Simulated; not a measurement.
Geometry relaxation, with input and output: Cu4O (part 3 of 5)

The same run, continued: Cu4O (slab, 15 atoms in the cell); DFT PBE+D3(BJ), scalar-relativistic, plane waves, PAW, no spin polarisation; cutoff 420 eV, 4×4×1 k-mesh, Gaussian smearing of 0.1 eV. The structure derives from an entry of the Crystallography Open Database. The input holds or restrains some coordinates. It belongs to a series of runs on one base structure; here: 1 O3 a cell, donor, over a bridge Cu-Cu site.

Geometry of the input (Å; fractional positions):
```
5.0394  0.0000  0.0000
-2.5197  4.3642  0.0000
0.0000  0.0000  24.3237
Cu 0.3333  0.1667  0.3289
Cu 0.3333  0.6667  0.3289
Cu 0.8333  0.1667  0.3289
Cu 0.8333  0.6667  0.3289
Cu 0.6667  0.3333  0.4141
Cu 0.6667  0.8333  0.4141
Cu 0.1667  0.3333  0.4141
Cu 0.1667  0.8333  0.4141
Cu -0.0000  0.5000  0.4992
Cu 0.0000  0.0000  0.4992
Cu 0.5000  0.5000  0.4992
Cu 0.5000  0.0000  0.4992
O  0.5000  0.7500  0.5782
O  0.5709  0.8403  0.6314
O  0.4291  0.6597  0.6690
```

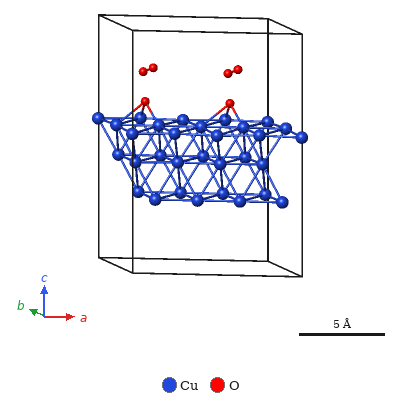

Fig. 1: The geometry at step 7 of the log (ball-and-stick view of the 2 × 1 repeat of the cell, with the vacuum cut short, seen slightly off an axis).

Output, continued
```
  k-point 2: bands = ["-112.2797", "-112.2740", "-112.2702", "-112.2462", "-112.1702", "-112.1539", "-112.1531", "-112.0107", "-111.9867", "-111.9486", "-111.9443", "-111.9425", "-69.7964", "-69.7636", "-69.7295", "-69.6787", "-69.6477", "-69.6337", "-69.6154", "-69.6075", "-69.5958", "-69.5943", "-69.5594", "-69.5535", "-69.5519", "-69.5452", "-69.5399", "-69.5345", "-69.5208", "-69.5194", "-69.5154", "-69.5034", "-69.4939", "-69.4268", "-69.4214", "-69.4042", "-69.3938", "-69.3844", "-69.3683", "-69.3624", "-69.3590", "-69.3464", "-69.3407", "-69.3274", "-69.2728", "-69.2377", "-69.2340", "-69.2324", "-23.4132", "-17.9782", "-14.2257", "-7.4081", "-6.5212", "-6.3870", "-5.7347", "-5.5907", "-5.2028", "-4.8829", "-4.7741", "-4.4154", "-4.1769", "-4.0810", "-4.0072", "-3.8827", "-3.8052", "-3.7080", "-3.5253", "-3.5140", "-3.4728", "-3.3597", "-3.3295", "-3.2546", "-3.2056", "-3.0933", "-3.0410", "-3.0161", "-2.9703", "-2.9602", "-2.9290", "-2.7598", "-2.7356", "-2.6337", "-2.5887", "-2.5632", "-2.4473", "-2.4374", "-2.4262", "-2.3619", "-2.3555", "-2.3358", "-2.3009", "-2.2604", "-2.2491", "-2.1865", "-2.0538", "-2.0222", "-1.9791", "-1.9612", "-1.9301", "-1.9051", "-1.8111", "-1.8036", "-1.7609", "-1.6926", "-1.6796", "-1.6478", "-1.5787", "-1.5471", "-1.5218", "-1.5141", "-1.4241", "-1.3469", "-1.2501", "-1.2093", "-1.1975", "-1.1295", "-1.0871", "-0.8026", "-0.6738", "-0.5482", "-0.0120", "0.2632", "0.5562", "0.6322", "0.7642", "1.5695", "1.9935", "2.2145", "2.7549", "4.2325", "4.8985", "5.4947", "6.0106", "6.8771", "7.1857", "7.4696", "7.6395", "7.7717", "7.9676", "8.1048", "8.4603", "8.5792", "8.8652", "8.9091", "8.9891", "9.3910", "9.7383", "9.7794"]
  k-point 9: bands = ["-112.2797", "-112.2740", "-112.2702", "-112.2462", "-112.1702", "-112.1539", "-112.1530", "-112.0107", "-111.9867", "-111.9486", "-111.9442", "-111.9426", "-69.7964", "-69.7636", "-69.7295", "-69.6787", "-69.6477", "-69.6337", "-69.6154", "-69.6075", "-69.5958", "-69.5943", "-69.5594", "-69.5535", "-69.5519", "-69.5452", "-69.5399", "-69.5346", "-69.5207", "-69.5194", "-69.5154", "-69.5034", "-69.4939", "-69.4268", "-69.4214", "-69.4042", "-69.3938", "-69.3844", "-69.3683", "-69.3624", "-69.3590", "-69.3463", "-69.3407", "-69.3274", "-69.2728", "-69.2377", "-69.2339", "-69.2324", "-23.4132", "-17.9782", "-14.2257", "-7.4081", "-6.5213", "-6.3869", "-5.7346", "-5.5907", "-5.2031", "-4.8828", "-4.7738", "-4.4153", "-4.1768", "-4.0809", "-4.0072", "-3.8828", "-3.8049", "-3.7078", "-3.5252", "-3.5139", "-3.4728", "-3.3598", "-3.3294", "-3.2548", "-3.2056", "-3.0935", "-3.0410", "-3.0161", "-2.9702", "-2.9603", "-2.9290", "-2.7601", "-2.7359", "-2.6339", "-2.5888", "-2.5635", "-2.4474", "-2.4374", "-2.4264", "-2.3617", "-2.3553", "-2.3355", "-2.3008", "-2.2606", "-2.2489", "-2.1866", "-2.0537", "-2.0223", "-1.9791", "-1.9614", "-1.9302", "-1.9050", "-1.8110", "-1.8036", "-1.7608", "-1.6926", "-1.6796", "-1.6479", "-1.5787", "-1.5471", "-1.5218", "-1.5140", "-1.4242", "-1.3470", "-1.2501", "-1.2094", "-1.1975", "-1.1295", "-1.0870", "-0.8024", "-0.6740", "-0.5481", "-0.0120", "0.2632", "0.5562", "0.6323", "0.7642", "1.5696", "1.9936", "2.2147", "2.7550", "4.2327", "4.8985", "5.4949", "6.0106", "6.8772", "7.1856", "7.4694", "7.6395", "7.7714", "7.9674", "8.1048", "8.4603", "8.5791", "8.8650", "8.9091", "8.9890", "9.3906", "9.7381", "9.7792"]
--- Relaxed structure (35 steps of the walk, 35 accepted, 0 SCFs on fresh bases) ---
  F+E_penalty+E_count = -81199.42815784 eV   max|allowed force component| = 2.652e-2 eV/Å
  atoms:
    - { symbol: Cu, position: [0.33333333330000003, 0.16666666670000002, 0.3288969641000001] }
    - { symbol: Cu, position: [0.33333333330000003, 0.6666666667000001, 0.3288969641000001] }
    - { symbol: Cu, position: [0.8333333333000001, 0.16666666670000002, 0.3288969641000001] }
    - { symbol: Cu, position: [0.8333333333000001, 0.6666666667000001, 0.3288969641000001] }
    - { symbol: Cu, position: [0.6680179656913329, 0.3339148630565063, 0.41564654803733575] }
    - { symbol: Cu, position: [0.6662821191228849, 0.8330515993645066, 0.41560534736935967] }
    - { symbol: Cu, position: [0.1697178071674787, 0.3327363314441812, 0.4143207661832513] }
    - { symbol: Cu, position: [0.1696993715424405, 0.8367815281458196, 0.41431420243832706] }
    - { symbol: Cu, position: [-0.0032373813366986526, 0.4982259338300852, 0.4978222215476761] }
    - { symbol: Cu, position: [-0.007438082556869759, -0.003878443256276157, 0.4978191251302817] }
    - { symbol: Cu, position: [0.5160046102125515, 0.49521361097111694, 0.5030801254384701] }
    - { symbol: Cu, position: [0.5159709437390971, 0.02044077136515269, 0.503067047634932] }
    - { symbol: O, position: [0.3276796004629398, 0.6636788320002631, 0.544277700445256] }
    - { symbol: O, position: [0.09675018099531611, 0.048187664233585205, 0.5757889990909174] }
    - { symbol: O, position: [0.4007974978358212, 0.20021941176835606, 0.5736316076382417] }
```

Trajectory as extended XYZ (Å, eV, eV/Å), 31 of the 35 frames kept, from step=1 to step=35
```
15
Lattice="5.0394 0.0000 0.0000 -2.5197 4.3642 0.0000 0.0000 0.0000 24.3237" Properties=species:S:1:pos:R:3:forces:R:3 step=1 energy=-81197.34064
Cu    1.2598    0.7274    8.0000    0.0164  -0.0152   0.0157
Cu    0.0000    2.9095    8.0000   -0.0141   0.0193  -0.0248
Cu    3.7795    0.7274    8.0000   -0.0024  -0.0045   0.0234
Cu    2.5197    2.9095    8.0000    0.0164  -0.0030   0.0300
Cu    2.5197    1.4547   10.0718   -0.0173  -0.0285   0.1738
Cu    1.2598    3.6369   10.0718   -0.0331   0.0034   0.0291
Cu    0.0000    1.4547   10.0718    0.0084   0.0082   0.1281
Cu   -1.2598    3.6369   10.0718    0.0364   0.0080   0.0844
Cu   -1.2598    2.1821   12.1436   -0.0853  -0.0094  -0.1509
Cu    0.0000    0.0000   12.1436    0.0909   0.0130  -0.1320
Cu    1.2598    2.1821   12.1436    0.1162  -0.1882   0.1321
Cu    2.5197    0.0000   12.1436   -0.0345   0.1193   0.2660
O     0.6299    3.2732   14.0636   -0.4303  -0.9650  -1.9782
O     0.7597    3.6672   15.3588    0.7394   2.5425   0.8183
O     0.5001    2.8791   16.2727   -0.4062  -1.4974   0.5875
15
Lattice="5.0394 0.0000 0.0000 -2.5197 4.3642 0.0000 0.0000 0.0000 24.3237" Properties=species:S:1:pos:R:3:forces:R:3 step=2 energy=-81197.52064
Cu    1.2598    0.7274    8.0000    0.0090  -0.0114  -0.0088
Cu    0.0000    2.9095    8.0000   -0.0089   0.0177  -0.0354
Cu    3.7795    0.7274    8.0000    0.0030  -0.0126   0.0160
Cu    2.5197    2.9095    8.0000    0.0096   0.0052   0.0243
Cu    2.5190    1.4551   10.0731   -0.0175  -0.0286   0.1490
Cu    1.2582    3.6375   10.0704   -0.0350   0.0003   0.0092
Cu    0.0003    1.4556   10.0722    0.0108   0.0073   0.0926
Cu   -1.2589    3.6383   10.0701    0.0289   0.0072   0.0601
Cu   -1.2608    2.1850   12.1297   -0.0524  -0.0095  -0.0793
Cu    0.0007    0.0011   12.1307    0.0413   0.0098  -0.0881
Cu    1.2641    2.1765   12.1366    0.0663  -0.0889   0.2101
Cu    2.5148    0.0106   12.1358    0.0500  -0.0021   0.4090
O     0.5862    3.2852   13.9872   -0.1495  -0.2846  -1.7949
O     0.6278    3.6959   15.3123   -0.0501   0.1181   1.5135
O     0.5652    2.7589   16.1745    0.0943   0.2625  -0.4755
15
Lattice="5.0394 0.0000 0.0000 -2.5197 4.3642 0.0000 0.0000 0.0000 24.3237" Properties=species:S:1:pos:R:3:forces:R:3 step=3 energy=-81197.66315
Cu    1.2598    0.7274    8.0000    0.0094  -0.0055  -0.0066
Cu    0.0000    2.9095    8.0000    0.0001   0.0199  -0.0172
Cu    3.7795    0.7274    8.0000    0.0046  -0.0208   0.0374
Cu    2.5197    2.9095    8.0000    0.0039   0.0100   0.0462
Cu    2.5193    1.4528   10.0864   -0.0231  -0.0310   0.1538
Cu    1.2573    3.6367   10.0776   -0.0275  -0.0026  -0.0197
Cu    0.0025    1.4556   10.0805    0.0138   0.0095   0.0557
Cu   -1.2555    3.6384   10.0777    0.0230   0.0066   0.0406
Cu   -1.2594    2.1849   12.1303   -0.0438  -0.0235  -0.0602
Cu    0.0054    0.0009   12.1298    0.0311   0.0231  -0.0969
Cu    1.2700    2.1723   12.1490    0.0765  -0.1140   0.1901
Cu    2.5176    0.0132   12.1584   -0.0102   0.1100   0.2468
O     0.5489    3.3225   13.8318   -0.0672  -0.1165  -1.6869
O     0.5106    3.7134   15.1919    0.1428  -1.2893   2.2008
O     0.6495    2.7015   16.0092   -0.1342   1.4295  -1.0851
15
Lattice="5.0394 0.0000 0.0000 -2.5197 4.3642 0.0000 0.0000 0.0000 24.3237" Properties=species:S:1:pos:R:3:forces:R:3 step=4 energy=-81197.79054
Cu    1.2598    0.7274    8.0000    0.0154   0.0039  -0.0182
Cu    0.0000    2.9095    8.0000    0.0092   0.0259  -0.0106
Cu    3.7795    0.7274    8.0000   -0.0019  -0.0235   0.0425
Cu    2.5197    2.9095    8.0000   -0.0035   0.0076   0.0438
Cu    2.5167    1.4535   10.0987   -0.0218  -0.0142   0.1188
Cu    1.2544    3.6386   10.0783   -0.0049  -0.0049  -0.0578
Cu    0.0029    1.4591   10.0842    0.0084   0.0079   0.0118
Cu   -1.2544    3.6413   10.0805    0.0057  -0.0026   0.0036
Cu   -1.2612    2.1903   12.1248   -0.0396  -0.0218  -0.0422
Cu    0.0060    0.0069   12.1183    0.0208   0.0224  -0.1019
Cu    1.2721    2.1725   12.1559    0.1387  -0.2040   0.0785
Cu    2.5144    0.0275   12.1656   -0.2125   0.5062  -0.3442
O     0.5276    3.3336   13.6553    0.0964  -0.4753  -1.2909
O     0.4644    3.6693   15.0653    0.2078  -1.0827   2.4833
O     0.6899    2.6476   15.8299   -0.2182   1.2541  -0.9163
15
Lattice="5.0394 0.0000 0.0000 -2.5197 4.3642 0.0000 0.0000 0.0000 24.3237" Properties=species:S:1:pos:R:3:forces:R:3 step=6 energy=-81198.15181
Cu    1.2598    0.7274    8.0000    0.0230   0.0441  -0.0602
Cu    0.0000    2.9095    8.0000    0.0069   0.0196  -0.0560
Cu    3.7795    0.7274    8.0000   -0.0101   0.0106  -0.0026
Cu    2.5197    2.9095    8.0000   -0.0135  -0.0006  -0.0106
Cu    2.5081    1.4783   10.1141    0.0160   0.0512  -0.0774
Cu    1.2438    3.6540   10.0630    0.0193   0.0086  -0.0060
Cu    0.0001    1.4816   10.0794   -0.0174  -0.0064  -0.0487
Cu   -1.2602    3.6601   10.0690   -0.0247  -0.0062  -0.0313
Cu   -1.2550    2.2398   12.1146    0.1486   0.1023   0.1665
Cu   -0.0172    0.0397   12.0767   -0.0821  -0.0264   0.0516
Cu    1.2849    2.1815   12.1732    0.1296  -0.0274  -0.1797
Cu    2.4799    0.1273   12.1331    0.0957  -0.0882  -0.0736
O     0.4716    3.2632   13.4737   -0.3580   0.0981  -0.7082
O     0.3351    3.3558   15.1172    0.7481  -1.3337   1.5157
O     0.9081    2.3741   15.6672   -0.6810   1.1541  -0.4798
15
Lattice="5.0394 0.0000 0.0000 -2.5197 4.3642 0.0000 0.0000 0.0000 24.3237" Properties=species:S:1:pos:R:3:forces:R:3 step=7 energy=-81198.32488
Cu    1.2598    0.7274    8.0000    0.0333   0.0570  -0.0759
Cu    0.0000    2.9095    8.0000   -0.0054   0.0207  -0.0815
Cu    3.7795    0.7274    8.0000   -0.0091   0.0298  -0.0367
Cu    2.5197    2.9095    8.0000   -0.0082   0.0049  -0.0495
Cu    2.5145    1.4954   10.1152    0.0414   0.0505  -0.0933
Cu    1.2451    3.6629   10.0557    0.0248   0.0267   0.0154
Cu    0.0019    1.4916   10.0753   -0.0257  -0.0131  -0.0293
Cu   -1.2599    3.6694   10.0648   -0.0219   0.0115  -0.0140
Cu   -1.2266    2.2741   12.1357    0.1742   0.1042   0.2622
Cu   -0.0275    0.0526   12.0688   -0.0493  -0.0198   0.0418
Cu    1.3060    2.1882   12.1671    0.1297   0.1264  -0.2028
Cu    2.4783    0.1662   12.1200    0.2189  -0.1601  -0.0389
O     0.3836    3.2304   13.3891   -0.5992  -0.0623  -0.2288
O     0.2680    3.1897   15.1940    0.9962  -1.3531   0.9432
O     0.9699    2.2469   15.6339   -0.8996   1.1765  -0.4120
15
Lattice="5.0394 0.0000 0.0000 -2.5197 4.3642 0.0000 0.0000 0.0000 24.3237" Properties=species:S:1:pos:R:3:forces:R:3 step=8 energy=-81198.52492
Cu    1.2598    0.7274    8.0000    0.0390   0.0670  -0.0734
Cu    0.0000    2.9095    8.0000   -0.0155   0.0219  -0.0868
Cu    3.7795    0.7274    8.0000   -0.0052   0.0505  -0.0638
Cu    2.5197    2.9095    8.0000   -0.0014   0.0150  -0.0802
Cu    2.5292    1.5138   10.1128    0.0470   0.0181  -0.0318
Cu    1.2524    3.6743   10.0520    0.0193   0.0278   0.0297
Cu    0.0060    1.5013   10.0739   -0.0111  -0.0071  -0.0014
Cu   -1.2561    3.6797   10.0654   -0.0050   0.0272   0.0178
Cu   -1.1889    2.3064   12.1796   -0.0766  -0.0584   0.1826
Cu   -0.0285    0.0647   12.0712    0.0425   0.0157  -0.0450
Cu    1.3330    2.2038   12.1522    0.0287   0.3204  -0.0323
Cu    2.4930    0.1880   12.1131    0.3430  -0.2090   0.0820
O     0.2415    3.1570   13.3426   -0.4790  -0.1731  -0.2143
O     0.2192    3.0158   15.2674    0.1145  -0.1580   0.2784
O     0.9949    2.1368   15.6193   -0.0405   0.0413   0.0413
15
Lattice="5.0394 0.0000 0.0000 -2.5197 4.3642 0.0000 0.0000 0.0000 24.3237" Properties=species:S:1:pos:R:3:forces:R:3 step=9 energy=-81198.54245
Cu    1.2598    0.7274    8.0000    0.0415   0.0712  -0.0414
Cu    0.0000    2.9095    8.0000   -0.0185   0.0257  -0.0600
Cu    3.7795    0.7274    8.0000   -0.0113   0.0755  -0.0593
Cu    2.5197    2.9095    8.0000    0.0104   0.0116  -0.0739
Cu    2.5447    1.5275   10.1202    0.0269  -0.0121  -0.0171
Cu    1.2622    3.6850   10.0543    0.0133   0.0179   0.0155
Cu    0.0110    1.5102   10.0781    0.0291  -0.0058  -0.0156
Cu   -1.2496    3.6885   10.0728    0.0048   0.0520   0.0002
Cu   -1.1751    2.3200   12.2287   -1.2389  -0.7619  -0.7192
Cu   -0.0178    0.0774   12.0713    0.1407   0.0602  -0.0903
Cu    1.3544    2.2306   12.1535   -0.0668   0.2776   0.0432
Cu    2.5224    0.1961   12.1221    0.2850  -0.1110   0.0802
O     0.0765    3.0758   13.2784    0.7454   0.3611   0.8333
O     0.1904    2.8956   15.3606    0.4090  -0.4869   0.2682
O     1.0115    2.0227   15.6474   -0.3698   0.4246  -0.1623
15
Lattice="5.0394 0.0000 0.0000 -2.5197 4.3642 0.0000 0.0000 0.0000 24.3237" Properties=species:S:1:pos:R:3:forces:R:3 step=10 energy=-81198.66321
Cu    1.2598    0.7274    8.0000    0.0421   0.0686  -0.0212
Cu    0.0000    2.9095    8.0000   -0.0116   0.0158  -0.0650
Cu    3.7795    0.7274    8.0000   -0.0324   0.0655  -0.0261
Cu    2.5197    2.9095    8.0000   -0.0016  -0.0213  -0.0349
Cu    2.5282    1.5041   10.1414    0.0236  -0.0105  -0.0171
Cu    1.2544    3.6707   10.0593    0.0076   0.0137   0.0188
Cu    0.0018    1.4976   10.0747    0.0040   0.0042  -0.0123
Cu   -1.2565    3.6729   10.0736    0.0087   0.0142   0.0115
Cu   -1.2481    2.2579   12.2235   -0.4576  -0.2795  -0.2713
Cu   -0.0146    0.0568   12.0592    0.0633   0.0257  -0.0184
Cu    1.3108    2.2194   12.1698   -0.0081   0.0862   0.0389
Cu    2.5142    0.1359   12.1569    0.1115  -0.0791   0.0973
O     0.0401    3.0132   13.3308    0.2208   0.1341   0.3089
O     0.3005    2.7671   15.4387    0.2110  -0.2287   0.0797
O     1.2005    1.9583   15.6355   -0.1813   0.1897  -0.0877
15
Lattice="5.0394 0.0000 0.0000 -2.5197 4.3642 0.0000 0.0000 0.0000 24.3237" Properties=species:S:1:pos:R:3:forces:R:3 step=11 energy=-81198.69807
Cu    1.2598    0.7274    8.0000    0.0372   0.0642  -0.0050
Cu    0.0000    2.9095    8.0000    0.0014   0.0044  -0.0562
Cu    3.7795    0.7274    8.0000   -0.0436   0.0529   0.0033
Cu    2.5197    2.9095    8.0000   -0.0135  -0.0375  -0.0095
Cu    2.5194    1.4839   10.1517    0.0084  -0.0092   0.0021
Cu    1.2505    3.6571   10.0671    0.0008   0.0036   0.0170
Cu   -0.0029    1.4865   10.0736   -0.0005   0.0023  -0.0072
Cu   -1.2592    3.6592   10.0763   -0.0034   0.0051   0.0106
Cu   -1.2897    2.2162   12.2135   -0.1474  -0.0971  -0.0860
Cu   -0.0147    0.0382   12.0556    0.0195   0.0011   0.0150
Cu    1.2870    2.2013   12.1906    0.0065   0.0272  -0.0243
Cu    2.5064    0.0940   12.1870    0.0409  -0.0241   0.0395
O     0.0058    2.9680   13.3571    0.0900   0.0208   0.1257
O     0.4049    2.6319   15.4336    0.0531  -0.0724   0.0846
O     1.3625    1.8800   15.5482   -0.0493   0.0584  -0.1093
15
Lattice="5.0394 0.0000 0.0000 -2.5197 4.3642 0.0000 0.0000 0.0000 24.3237" Properties=species:S:1:pos:R:3:forces:R:3 step=12 energy=-81198.71343
Cu    1.2598    0.7274    8.0000    0.0365   0.0536   0.0203
Cu    0.0000    2.9095    8.0000    0.0011   0.0031  -0.0326
Cu    3.7795    0.7274    8.0000   -0.0488   0.0427   0.0325
Cu    2.5197    2.9095    8.0000   -0.0137  -0.0467   0.0224
Cu    2.5155    1.4691   10.1629   -0.0092  -0.0026  -0.0103
Cu    1.2489    3.6478   10.0773   -0.0016  -0.0035   0.0046
Cu   -0.0051    1.4787   10.0758    0.0001  -0.0052   0.0004
Cu   -1.2610    3.6499   10.0833   -0.0022  -0.0040  -0.0034
Cu   -1.3126    2.1875   12.2136    0.0300   0.0124   0.0182
Cu   -0.0118    0.0244   12.0619    0.0010  -0.0038   0.0247
Cu    1.2754    2.1899   12.2038   -0.0082  -0.0130   0.0044
Cu    2.5060    0.0659   12.2142   -0.0180  -0.0085   0.0121
O    -0.0151    2.9344   13.3782   -0.0215   0.0229  -0.0284
O     0.4690    2.5338   15.4355    0.6205  -0.4621  -0.0389
O     1.4751    1.8196   15.4020   -0.5660   0.4145  -0.0260
```

Timing: the PBE+D3(BJ) relaxation behind this (15 atoms in its input) took 21 min (wall time) on 4 threads of Arm Neoverse V1, with a peak memory of 2.1 GiB. Command: `dft run input.yaml --threads 4 --pin off --max-ram 10240MiB --backend cpu --events-out ev --progress --plain --runs-dir out`. The host was shared with other jobs. The program was a development build.
